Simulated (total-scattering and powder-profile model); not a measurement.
# Ba₃Li₄Bi₄: how vibrations blur the distances

Ba₃Li₄Bi₄ (space group Immm, No. 71), with a = 5.135 Å, b = 7.852 Å and c = 16.870 Å (computed by DFT). G(r) was computed for neutrons from the same positions with three strengths of thermal motion, and cut at Q = 35 Å⁻¹.

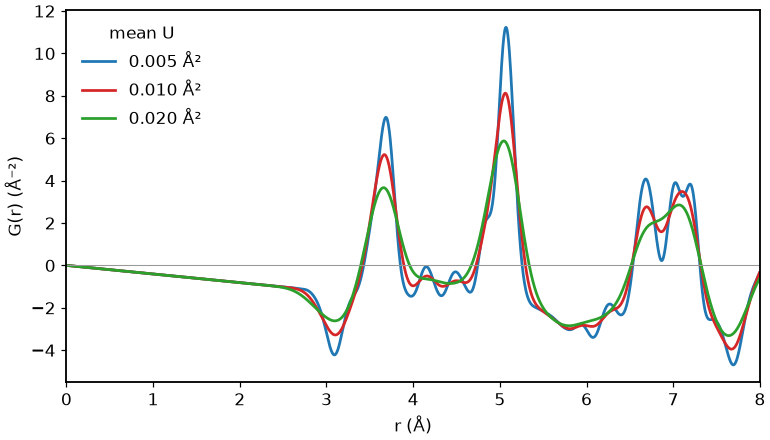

The highest peak shown, at 5.07 Å, sinks from 11.2 to 5.9 Å⁻² as the mean square displacement of the atoms (along one direction) goes from 0.005 to 0.020 Å². A pair's distance spreads by the displacements of both atoms, so its peak has the variance Uᵢ + Uⱼ; the number of pairs, and with it the area, stays. The model lets near neighbours move partly together, which keeps the first peaks sharper than the far ones. The structure is taken as given: this run doesn't tell whether it is the form that the compound takes at room conditions.
